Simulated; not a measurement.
# ESR parameters of NaVF3

What g values does NaVF3 have, along which axes, and how far do they hang on the level of theory?

Method: DFT, PBE+U, plane-wave PAW, PAW set soft_2, collinear spin, scalar-relativistic.

### Step 1. The starting structure

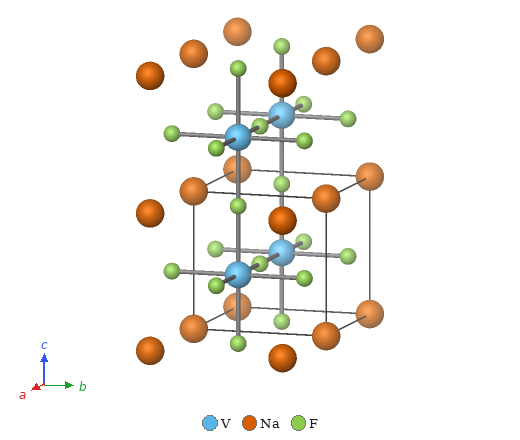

Start, viewed slightly off an axis; vanadium blue, sodium orange, fluorine green. 2×1×2 cells are drawn. Some periodic images of atoms are drawn too.

The structure is a relaxed one from the Materials Project, so its cell can be off by a few per cent.

The primitive cell that is run holds one V ion, whose images are parallel to it.

### Step 2. The main run

One collinear run gives the spin density, also at the nuclei; a second pass then couples the two spin channels by spin-orbit coupling for several directions of the moment, which gives orbital moments and direction energies. U = 3 eV on V is meant to offset the tendency of semilocal functionals to spread the spin.

File input.yaml:

```yaml
crystal:
  lattice:
    - [4.167837, 0.0, 0.0]
    - [0.0, 4.167837, 0.0]
    - [0.0, 0.0, 4.167837]
  atoms:
    - { symbol: V, position: [0.5, 0.5, 0.5], spin: 3.0 }
    - { symbol: Na, position: [0.0, 0.0, 0.0] }
    - { symbol: F, position: [0.5, 0.5, 0.0] }
    - { symbol: F, position: [0.5, 0.0, 0.5] }
    - { symbol: F, position: [0.0, 0.5, 0.5] }
magnetization:
  spin_polarized: true
kpoints:
  mp_grid: { grid: [4, 4, 4] }
scf:
  lower_state_search: "off"
  occupations: { method: fermi_dirac, width: 0.01 }
hamiltonian:
  xc: pbe
  hubbard: [{ species: V, l: d, u_eff: 3 }]
output:
  efg:
    contact_densities: true
    quadrupole_moments_barn: { V: -0.052, Na: 0.104 }
  forces: true
  eigenstates:
    nscf_kmesh: { grid: [4, 4, 4] }
    top_band: c42
    magnetocrystalline_anisotropy:
      directions:
# [... lines on directions and stored grids left out ...]
```

Started as:

```bash
> dft run input.yaml --threads 2 --pin off --max-ram 5120MiB --backend cpu --events-out ev --progress --plain --runs-dir out
```

Numbers of over 12 decimals in the logs are rounded to 6 here.

The program printed:

```text
[...]
Engine: dft, aarch64-unknown-linux-gnu
Pseudopotentials: kind: paw
Pseudopotential: V, paw, valence charge 13, recommended cutoff 420 eV (normal), V.paw
Pseudopotential: Na, paw, valence charge 9, recommended cutoff 420 eV (normal), Na.paw
Pseudopotential: F, paw, valence charge 7, recommended cutoff 420 eV (normal), F.paw
Functional definition: PBE
  parameter kappa = 0.804
  parameter beta = 0.066725
  exchange = pbe_x(kappa = kappa, mu = beta*pi^2/3)
  correlation = pbe_c(beta = beta)
Crystal: 5 atoms, lattice volume = 72.399 Å³
Basis set: ecut = 420 eV, 1365 PW (Γ), exchange–correlation on 60×60×60 points (8 copies of the dense FFT grid, shifted against one another)
Bands: 28, of which v1, the nominal top of the filled ones, is band 22 counted from 1 (21 counted from 0)
Symmetry: 48 space group operations
Space group: Pm-3m (ITA 221), of the structure as read, at distance tolerance 4.2e-5 Å
Magnetic group: BNS 221.92 (UNI 1594), of the structure as read, at distance tolerance 4.2e-5 Å
k-points: 10 of 64
Non-local potential: V, projectors of the file, l = 0: 3, l = 1: 2, l = 2: 3, l = 3: 1
Non-local potential: Na, projectors of the file, l = 0: 3, l = 1: 2, l = 2: 1
Non-local potential: F, projectors of the file, l = 0: 2, l = 1: 2, l = 2: 1
PAW form: soft (Blöchl's): semilocal exchange-correlation on the pseudo side does not see the compensation charge
PAW one-centre angular grid: V, 590 points (default); XC on 64 Gauss nodes
PAW one-centre angular grid: Na, 110 points (default); XC on 64 Gauss nodes
PAW one-centre angular grid: F, 110 points (default); XC on 64 Gauss nodes
Initial density: superposition of atomic densities (chi_scale 0.1, normalization cell, long waves kept (reshape's long-wave potential 0.02 eV rms))
Starting moments: Σ|m| = 3 μB on 1 of 5 sites
Initial wavefunctions: pseudopotential atomic-orbital guess
Functional: x = pbe(κ = 0.804, μ = 0.219515), c = pbe(β = 0.066725)
SCF iter   1: F=—  HF=-6836.529372 eV  |F-HF|=—  |Δ(HF+E_count)|=         —  Δρ=2.02e-1 (↑2.02e-1 ↓1.20e-1)  dr2=7.54e1  dr2_m=1.68e0  M=3.376 μB ∫|m|=3.999 μB  β_m=0.30  ethr=3.10e-3  ⟨swp⟩=5.3  Hψ=2142  notcnv=0
preconditioner: auto → Resta (q_TF=auto, 2.501 Å⁻¹)  ε∞=5.5  [insulator: Δε(μ)=0.025 eV  Ē_g=10.703 eV  σ=0.010 eV  W_gap=0.54  n_scr=18 (ndim 8)  ℏωp=22.7 eV  f_vac=0.013  D(μ)=14.35/eV (n_scr^D=250)  ε∞_Penn≈5.5]
spin=Collinear: Resta preconditioning applied to the charge; magnetization (m = ρ↑ − ρ↓) channel mixes plain (no charge-response kernel on spin).
SCF iter   2: F=—  HF=-6826.406413 eV  |F-HF|=—  |Δ(HF+E_count)|=    1.01e1  Δρ=4.78e-2 (↑4.78e-2 ↓3.02e-2)  dr2=2.11e0  dr2_m=2.52e-1  M=3.000 μB ∫|m|=3.164 μB  β_m=0.30  ethr=3.10e-3  ⟨swp⟩=3.9  Hψ=1459  notcnv=0  defer=23
SCF iter   3: F=—  HF=-6826.722778 eV  |F-HF|=—  |Δ(HF+E_count)|=   3.16e-1  Δρ=3.31e-2 (↑3.31e-2 ↓1.93e-2)  dr2=1.04e0  dr2_m=1.42e-1  M=3.000 μB ∫|m|=3.132 μB  β_m=0.30  ethr=3.10e-3  ⟨swp⟩=2.2  Hψ=877  notcnv=0  defer=26
Mixer restart at iter 3: flushing history
spin-set hold released at iteration 3 (the charge has settled, or the pull on large starting moments outlasts its swing): the magnetisation degrees of freedom join the quasi-Newton model from the next iteration; the mixer history was flushed
SCF iter   4: F=—  HF=-6826.955787 eV  |F-HF|=—  |Δ(HF+E_count)|=   2.33e-1  Δρ=2.38e-2 (↑2.38e-2 ↓1.35e-2)  dr2=5.62e-1  dr2_m=7.90e-2  M=3.000 μB ∫|m|=3.106 μB  β_m=0.65  ethr=2.41e-3  ⟨swp⟩=2.0  Hψ=712  notcnv=0  defer=26
SCF iter   5: F=—  HF=-6827.280911 eV  |F-HF|=—  |Δ(HF+E_count)|=   3.25e-1  Δρ=4.99e-3 (↑4.99e-3 ↓2.74e-3)  dr2=3.56e-2  dr2_m=2.20e-3  M=3.000 μB ∫|m|=3.050 μB  β_m=0.73  ethr=1.31e-3  ⟨swp⟩=2.8  Hψ=996  notcnv=0  defer=28
SCF iter   6: F=—  HF=-6827.284826 eV  |F-HF|=—  |Δ(HF+E_count)|=   3.92e-3  Δρ=2.22e-3 (↑1.76e-3 ↓2.22e-3)  dr2=7.48e-3  dr2_m=1.20e-4  M=3.000 μB ∫|m|=3.047 μB  β_m=0.74  ethr=8.27e-5  ⟨swp⟩=2.4  Hψ=936  notcnv=0  defer=28
SCF iter   7: F=—  HF=-6827.286447 eV  |F-HF|=—  |Δ(HF+E_count)|=   1.62e-3  Δρ=5.75e-4 (↑5.75e-4 ↓5.44e-4)  dr2=8.94e-4  dr2_m=6.26e-6  M=3.000 μB ∫|m|=3.046 μB  β_m=0.82  ethr=1.74e-5  ⟨swp⟩=2.2  Hψ=883  notcnv=0  defer=29
SCF iter   8: F=—  HF=-6827.287184 eV  |F-HF|=—  |Δ(HF+E_count)|=   7.37e-4  Δρ=2.07e-4 (↑2.07e-4 ↓1.27e-4)  dr2=7.35e-5  dr2_m=2.84e-6  M=3.000 μB ∫|m|=3.046 μB  β_m=0.91  ethr=2.08e-6  ⟨swp⟩=2.1  Hψ=847  notcnv=0  defer=29
SCF iter   9: F=—  HF=-6827.287283 eV  |F-HF|=—  |Δ(HF+E_count)|=   9.94e-5  Δρ=4.92e-5 (↑4.92e-5 ↓2.87e-5)  dr2=2.02e-6  dr2_m=3.10e-7  M=3.000 μB ∫|m|=3.046 μB  β_m=0.96  ethr=1.71e-7  ⟨swp⟩=2.1  Hψ=1055  notcnv=0  defer=29
SCF iter  10: F=—  HF=-6827.287287 eV  |F-HF|=—  |Δ(HF+E_count)|=   4.24e-6  Δρ=1.55e-5 (↑1.38e-5 ↓1.55e-5)  dr2=3.76e-7  dr2_m=1.99e-8  M=3.000 μB ∫|m|=3.046 μB  β_m=0.91  ethr=4.71e-9  ⟨swp⟩=2.0  Hψ=949  notcnv=0  defer=29
iter 11 met the thresholds in force, and the SCF goes on: an eigenvalue changes by 0.63 meV, over its tolerance of 0.50 meV (output.eigenvalues, Limitations)
SCF iter  11: F=-6827.287288 eV  HF=-6827.287288 eV  |F-HF|=6.83e-8  |Δ(HF+E_count)|=   6.47e-7  Δρ=5.97e-6 (↑5.97e-6 ↓3.84e-6)  dr2=4.76e-8  dr2_m=2.07e-9  M=3.000 μB ∫|m|=3.046 μB  β_m=0.92  ethr=2.33e-10  ⟨swp⟩=12.4  Hψ=3632  notcnv=0
iter 12 met the thresholds in force, and the SCF goes on: an eigenvalue changes by 0.17 meV, over its tolerance of 0.06 meV (output.eigenvalues, Limitations)
SCF iter  12: F=-6827.287288 eV  HF=-6827.287288 eV  |F-HF|=6.48e-9  |Δ(HF+E_count)|=   8.48e-8  Δρ=1.99e-6 (↑1.99e-6 ↓1.11e-6)  dr2=4.85e-9  dr2_m=3.89e-10  M=3.000 μB ∫|m|=3.046 μB  β_m=1.00  ethr=1.11e-10  ⟨swp⟩=5.2  Hψ=2886  notcnv=0
Mixer restart at iter 12: flushing history
SCF iter  13: F=-6827.287288 eV  HF=-6827.287288 eV  |F-HF|=5.21e-9  |Δ(HF+E_count)|=   1.08e-8  Δρ=2.07e-6 (↑2.07e-6 ↓8.87e-7)  dr2=5.04e-9  dr2_m=2.74e-10  M=3.000 μB ∫|m|=3.046 μB  ethr=1.13e-11  ⟨swp⟩=4.5  Hψ=2699  notcnv=0
SCF 1 converged in 13 iterations: F = -6827.287288 eV  dr2 = 5.04e-9
  greatest PAW one-centre occupation: 1.001 electrons in one spin orbital (limit 2), on the V atom at site 0 (counted from 0), in its partial waves of l = 1
NSCF: frozen V_eff on 10 k-points
Magnetocrystalline anisotropy: 0 of 10 k-points coupled
Magnetocrystalline anisotropy: 10 of 10 k-points coupled
WARN: output.eigenstates.magnetocrystalline_anisotropy: its error can be most of it. The directions' energies differ by 1.37e-9 eV, and taking the induced magnetisation to first order in the spin–orbit coupling leaves an estimated error of 5.40e-8 eV. Compare self-consistent runs with magnetization.spin_orbit
SCF converged after 13 iterations
an eigenvalue changed by more than its tolerance at an iteration that met the thresholds in force, so the SCF went on 2 times, its first undamped step at iteration 12: the last check found none over its tolerance
Magnetization: 3.0000 μB (23.0000 up, 20.0000 down)
Absolute magnetization: 3.0473 μB (∫|ρ↑−ρ↓|, with the PAW one-centre terms)
Spin contamination: 0.0034 ħ² per cell (⟨S²⟩ above its minimum at these occupations)
Per-site moments (μB) at R_I (Å): [(2.257175, 0.859616), (0.00149713, 1.215681), (0.024074, 0.859616), (0.024074, 0.859616), (0.024074, 0.859616)]
Free energy (F): -6827.287288 eV
Harris-Foulkes:  -6827.287288 eV  (|F-HF|=5.21e-9)
Internal energy: -6827.287288 eV  (E = F + TS)
E sigma→0 (E₀):  -6827.287288 eV
Fermi energy:    6.420198 eV
[...]
--- Forces (eV/Å), atoms counted from 1 ---
  atom   1  V     -0.00000000    -0.00000000     0.00000000
  atom   2  Na    -0.00000000     0.00000000    -0.00000000
  atom   3  F      0.00000000    -0.00000000     0.00000000
  atom   4  F      0.00000000    -0.00000000     0.00000000
  atom   5  F      0.00000000    -0.00000000     0.00000000
  max |Σ_I F_I| component: 9.16e-29 eV/Å
--- PAW observables at the nuclei: V_zz in 10²¹ V/m², potentials from the cell's mean, atoms counted from 1 ---
  atom   1  V  V_zz =    -0.000000   η = 0.0000   by run symmetry: forbidden   C_q = +0.0000 MHz
            electrostatic potential = -2687.404070 V   contact ρ = 65986.699523 e/Å³   contact ρ_s (e/Å³): all electrons -3.059715, valence +1.326577
  atom   2  Na V_zz =    +0.000000   η = 0.0000   by run symmetry: forbidden   C_q = +0.0000 MHz
            electrostatic potential = -975.556977 V   contact ρ = 5903.315837 e/Å³   contact ρ_s (e/Å³): all electrons -0.007110, valence -0.008737
  atom   3  F  V_zz =    +6.744761   η = 0.0000   by run symmetry: allowed
            electrostatic potential = -735.658664 V   contact ρ = 3126.325366 e/Å³   contact ρ_s (e/Å³): all electrons -0.053575, valence -0.015583
  atom   4  F  V_zz =    +6.744761   η = 0.0000   by run symmetry: allowed
            electrostatic potential = -735.658664 V   contact ρ = 3126.325366 e/Å³   contact ρ_s (e/Å³): all electrons -0.053575, valence -0.015583
  atom   5  F  V_zz =    +6.744761   η = 0.0000   by run symmetry: allowed
            electrostatic potential = -735.658664 V   contact ρ = 3126.325366 e/Å³   contact ρ_s (e/Å³): all electrons -0.053575, valence -0.015583
--- Band table (eV; the first three rows and the last of 20) ---
[...]
Occupation matrices written to <dir>
```

Run time: 64 s. Hardware: 2 threads of Arm Neoverse N1, shared host; peak memory 0.39 GiB; 2.1 min of CPU time.

The cell carries 3.00 μB, S = 3/2 on each ion. V (atom 1) has 6 F at 2.08 Å round it and 2.26 μB in its sphere.

Energies and orbital moments by direction:

```
direction  energy (meV)  orbital moment (μB)  on atom 1 (μB)
  [1 0 0]        0.0000              -0.0402         -0.0421
  [0 1 0]        0.0000              -0.0402         -0.0421
  [0 0 1]        0.0000              -0.0402         -0.0421
  [1 1 0]        0.0000              -0.0402         -0.0421
  [1 0 1]        0.0000              -0.0402         -0.0421
  [0 1 1]        0.0000              -0.0402         -0.0421
  [1 1 1]        0.0000              -0.0402         -0.0421
```

With g(n) = 2.0023 + L(n)/S, L and S summed over the cell's ions (S = 3/2), fitted to a symmetric tensor and averaged over the point group, the principal values are:

g = 1.9755, isotropic.

The direction energies per ion, fitted to a tensor and divided by S(S − 1/2), give D = 0.

Isotropic hyperfine couplings from the spin density at the nuclei:

```
atom  nucleus  atoms with this value  A_iso (MHz)
   1      ⁵¹V                      1       -177.7
   3      ¹⁹F                      3        -11.1
   2     ²³Na                      1         -0.4
```

The ion's own value rests on core polarisation and comes out too small in this program at this level.

### Step 3. The ladder

No level is known beforehand to be right for these quantities, so U, numerical settings and the datasets are varied. Left out: PBE and LDA, where the moment isn't a whole number.

Times are on 2 threads of Arm Neoverse N1, shared host.

```
                       run   mesh  time  moment (μB)      g₁      g₂      g₃  D (MHz)  A_iso ⁵¹V (MHz)  A_iso ¹⁹F (MHz)
              PBE+U V 3 eV  4×4×4  64 s         3.00  1.9755  1.9755  1.9755        0           -177.7            -11.1
              PBE+U V 2 eV  4×4×4  64 s         3.00  1.9760  1.9760  1.9760        0           -177.8            -10.4
  PBE+U V 3 eV, finer mesh  6×6×6  71 s         3.00  1.9755  1.9755  1.9755        0           -177.6            -11.0
PBE+U V 3 eV, JTH datasets  4×4×4  41 s         3.00  1.9756  1.9756  1.9756        0           -176.3            -11.3
```

### Step 4. Summary of results

```json
{"spin": "S = 3/2 on V (as for V²⁺ d³), 6 F at 2.08 Å", "g": "1.9755 (isotropic)", "D": "0", "A_iso on V, atom 1": "-177.7 MHz (⁵¹V)", "A_iso on F, atom 3": "-11.1 MHz (¹⁹F)", "A_iso on Na, atom 2": "-0.4 MHz (²³Na)"}
```

**Reading.** As a paramagnet of local spins, NaVF3 has S = 3/2 on each ion and g = 1.9755 (isotropic), with D = 0 by symmetry (PBE+U V 3 eV); the run puts the contact coupling on V at -178 MHz. The shift is negative: in a shell less than half full the orbital moment opposes the spin. The mean g shift is -0.026 at U = 2 eV and -0.027 at U = 3 eV. The run with finer mesh moves g by less than 0.0001. Over the levels the principal g values move by up to 0.0005. Other datasets (JTH, at their own cutoff of 1500 eV) move it by 0.0001. Orbital moments are counted in the atomic spheres alone. The contact coupling of a d ion comes from core polarisation, which the runs underestimate, at times by more than half, by the functional and perhaps by the program's treatment of the core; the orbital part of the hyperfine coupling isn't included. The parallel pattern is a device, not a claim about the crystal's order. In it the couplings also hold the fields sent by neighbouring ions, which cancel in part in other patterns, so they aren't those of a dilute ion.

[Logs are printed without paths, hosts, clocks, repeated set-up lines and the standing remarks that a program may print on its own settings, such as how far it seeks lower states.]

[Hosts, paths, dates, database ids (printed as entryN), source tags and the programs' standing remarks are cut or masked in the printed files.]

[A later check with an all-electron program, on Mn²⁺ in one crystal, gave about the same coupling, so for Mn the shortfall against experiment is probably not the program's treatment of the core; other ions were not checked so.]
